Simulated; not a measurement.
**SO₂F₂: geometry relaxation**

System: SO₂F₂, SMILES O=S(=O)(F)F.
Method: RKS PBE0-D4/def2-TZVP.

The geometry: GFN2-xTB start. Figures and captions count atoms from 1; the log counts them from 0 in places.

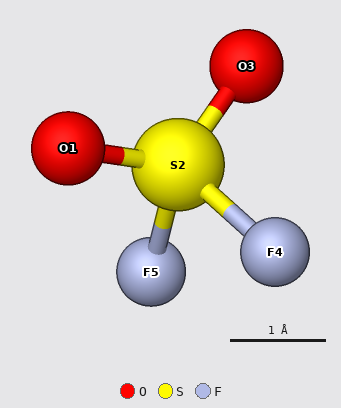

*The starting structure (ball-and-stick view, seen at a tilt; atoms are numbered from 1 in the order of the input).*

Bond lengths as drawn: F–S 1.60 Å and O–S 1.40 Å.

### Key numbers

```json
{"quantity": "outcome", "value": "converged"}
{"quantity": "total energy", "value": "−20354.4535 eV"}
{"quantity": "mean-field energy", "value": "−20354.3707 eV"}
{"quantity": "dispersion energy", "value": "−0.0828 eV"}
{"quantity": "SCF solution under orbital rotations", "value": "stable"}
{"quantity": "largest force (length of the vector) at the end", "value": "under 0.001 eV/Å"}
{"quantity": "dipole moment", "value": "1.14 D"}
{"quantity": "hardware", "value": "2 CPU threads, shared host"}
{"quantity": "wall time", "value": "16 s (CPU time 28 s)"}
{"quantity": "peak memory", "value": "0.35 GiB"}
```

### Input file
```yaml
crystal:
  periodic: [false, false, false]
  atoms:
    - {symbol: O, position_ang: [-0.375390, -0.166860, 1.434150]}
    - {symbol: S, position_ang: [0.083020, -0.113450, 0.112410]}
    - {symbol: O, position_ang: [1.138490, -0.876200, -0.401770]}
    - {symbol: F, position_ang: [-1.171910, -0.260260, -0.865960]}
    - {symbol: F, position_ang: [0.325790, 1.416770, -0.278840]}
basis:
  gaussian: {orbitals: def2-TZVP}
hamiltonian: {xc: pbe0, dispersion: d4}
relax: {f_tol: 0.005, max_steps: 150}
```

### Output
```
Functional definition: PBE0
  name "PBE0"
  cite "Adamo & Barone, J. Chem. Phys. 110, 6158 (1999) doi:10.1063/1.478522"
  cite "Perdew, Burke & Ernzerhof, Phys. Rev. Lett. 77, 3865 (1996) doi:10.1103/PhysRevLett.77.3865"
  parent pbe
  parameter a = 0.25
  parameter kappa = 0.804
  parameter beta = 0.06672455060314922
  exchange = (1 - a)*pbe_x(kappa = kappa, mu = beta*pi^2/3) + a*exact_x
  correlation = pbe_c(beta = beta)
885 factors; their error is unknown
mean field evaluation 1: about -20345.7052 eV, gradient 7.6e1 eV
mean field evaluation 2: about -20325.1200 eV, gradient 1.4e2 eV
mean field evaluation 4: about -20354.1331 eV, gradient 6.9e0 eV
mean field evaluation 8: about -20354.1955 eV, gradient 1.4e-2 eV
mean field evaluation 16: about -20354.2535 eV, gradient 8.4e-5 eV
mean field -20354.25352302 eV, -748.0050203624 hartree, gradient 8.4e-5 eV, S^2 0.000000; 0 other end points of the search recorded, 0 dependent functions left out
the calculation of the forces begins
reference -20354.25353820 eV, -748.0050209204 hartree; 25, 25 occupied and 136, 136 virtual orbitals, 885 factors
relax step   1: F+E_penalty+E_count = -20354.33610723 eV  Δ(F+E_penalty+E_count) = +0.000e0 eV  max|allowed force component| = 1.702e0 eV/Å  Δτ_max = 0.0000 Å  (27 SCF iters, accepted)
these checks for a lower state are left out or cut short: starts, cluster_reference, orbital_swaps, neighbouring_geometries, increment
885 factors; their error is unknown
mean field -20354.31734287 eV, -748.0073656986 hartree, gradient 1.8e-5 eV, S^2 0.000000; 0 other end points of the search recorded, 0 dependent functions left out
the calculation of the forces begins
reference -20354.31735807 eV, -748.0073662572 hartree; 25, 25 occupied and 136, 136 virtual orbitals, 885 factors
relax step   2: F+E_penalty+E_count = -20354.40001593 eV  Δ(F+E_penalty+E_count) = -6.391e-2 eV  max|allowed force component| = 1.197e0 eV/Å  Δτ_max = 0.0146 Å  (30 SCF iters, accepted)
these checks for a lower state are left out or cut short: starts, cluster_reference, orbital_swaps, neighbouring_geometries, increment
885 factors; their error is unknown
mean field -20354.37047367 eV, -748.0093182194 hartree, gradient 2.0e-5 eV, S^2 0.000000; 0 other end points of the search recorded, 0 dependent functions left out
the calculation of the forces begins
reference -20354.37048889 eV, -748.0093187789 hartree; 25, 25 occupied and 136, 136 virtual orbitals, 885 factors
relax step   3: F+E_penalty+E_count = -20354.45330802 eV  Δ(F+E_penalty+E_count) = -5.329e-2 eV  max|allowed force component| = 3.843e-2 eV/Å  Δτ_max = 0.0264 Å  (30 SCF iters, accepted)
these checks for a lower state are left out or cut short: starts, cluster_reference, orbital_swaps, neighbouring_geometries, increment
885 factors; their error is unknown
mean field evaluation 32: about -20354.3148 eV, gradient 3.9e-1 eV
mean field -20354.37068605 eV, -748.0093260244 hartree, gradient 1.7e-5 eV, S^2 0.000000; 0 other end points of the search recorded, 0 dependent functions left out
the calculation of the forces begins
reference -20354.37070127 eV, -748.0093265837 hartree; 25, 25 occupied and 136, 136 virtual orbitals, 885 factors
relax step   4: F+E_penalty+E_count = -20354.45352944 eV  Δ(F+E_penalty+E_count) = -2.214e-4 eV  max|allowed force component| = 1.023e-2 eV/Å  Δτ_max = 0.0030 Å  (29 SCF iters, accepted)
these checks for a lower state are left out or cut short: starts, cluster_reference, orbital_swaps, neighbouring_geometries, increment
885 factors; their error is unknown
mean field -20354.37069015 eV, -748.0093261752 hartree, gradient 8.7e-5 eV, S^2 0.000000; 0 other end points of the search recorded, 0 dependent functions left out
the calculation of the forces begins
reference -20354.37070537 eV, -748.0093267345 hartree; 25, 25 occupied and 136, 136 virtual orbitals, 885 factors
relax step   5: F+E_penalty+E_count = -20354.45353117 eV  Δ(F+E_penalty+E_count) = -1.736e-6 eV  max|allowed force component| = 7.985e-3 eV/Å  Δτ_max = 0.0005 Å  (20 SCF iters, accepted)
these checks for a lower state are left out or cut short: starts, cluster_reference, orbital_swaps, neighbouring_geometries, increment
885 factors; their error is unknown
mean field -20354.37069088 eV, -748.0093262018 hartree, gradient 3.7e-5 eV, S^2 0.000000; 0 other end points of the search recorded, 0 dependent functions left out
the calculation of the forces begins
reference -20354.37070610 eV, -748.0093267610 hartree; 25, 25 occupied and 136, 136 virtual orbitals, 885 factors
relax step   6: F+E_penalty+E_count = -20354.45353304 eV  Δ(F+E_penalty+E_count) = -1.871e-6 eV  max|allowed force component| = 3.106e-4 eV/Å  Δτ_max = 0.0003 Å  (20 SCF iters, accepted)
885 factors; their error is unknown
mean field evaluation 64: about -20354.3707 eV, gradient 4.7e-5 eV
```

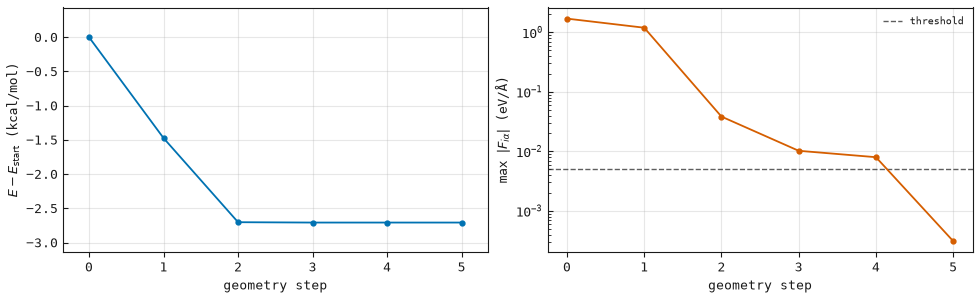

*Progress of the relaxation, step by step (the first geometry is step 0 here and step 1 in the log).*

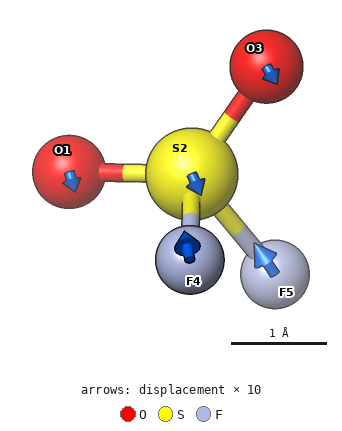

*The starting structure with the displacements as blue arrows, magnified 10 times (ball-and-stick view, seen at a tilt). The two geometries are laid on each other by the best rigid fit.*

The largest moves after the best rigid fit, 0.043 Å, are those of F4 and F5. By element the largest moves are F 0.043 Å, S 0.026 Å, O 0.024 Å. Among the contacts that change: S2–F4 1.598 → 1.539 Å, O1–S2 1.400 → 1.404 Å. Among the angles that change: F4–S2–F5 93.3° → 95.6°. Over 5 geometry steps the energy falls by 2.71 kcal/mol. Largest force component: 1.7 eV/Å at the start, 0.00031 eV/Å at the end. (Atoms are counted from 1 in the order of the input.)

```
mean field -20354.37069088 eV, -748.0093262018 hartree, gradient 3.7e-5 eV, S^2 0.000000; 1 other end points of the search recorded, 0 dependent functions left out
the calculation of the forces begins
reference -20354.37070610 eV, -748.0093267610 hartree; 25, 25 occupied and 136, 136 virtual orbitals, 885 factors
Total energy: -20354.45354826 eV, -748.0123711545 hartree
Atom 0 at    -0.388173    -0.151073     1.421719 Å, force    -0.000027     0.000060    -0.000068 eV/Å
Atom 1 at     0.070873    -0.096864     0.095874 Å, force     0.000226    -0.000311     0.000224 eV/Å
Atom 2 at     1.129589    -0.862245    -0.418749 Å, force    -0.000050     0.000056    -0.000015 eV/Å
Atom 3 at    -1.140880    -0.267578    -0.837449 Å, force    -0.000147     0.000013    -0.000102 eV/Å
Atom 4 at     0.328593     1.377759    -0.261405 Å, force    -0.000002     0.000182    -0.000040 eV/Å
Dipole moment:    -0.109410     0.149535    -0.148005 e Å
```

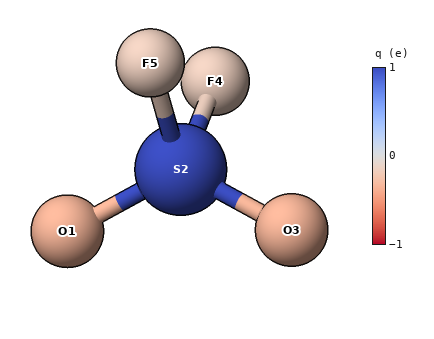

*Mulliken charges, as the colour of each atom (ball-and-stick view, seen at a tilt; atoms are numbered from 1 in the order of the input).*

By element: O −0.34, S +0.99 and F −0.15 e.
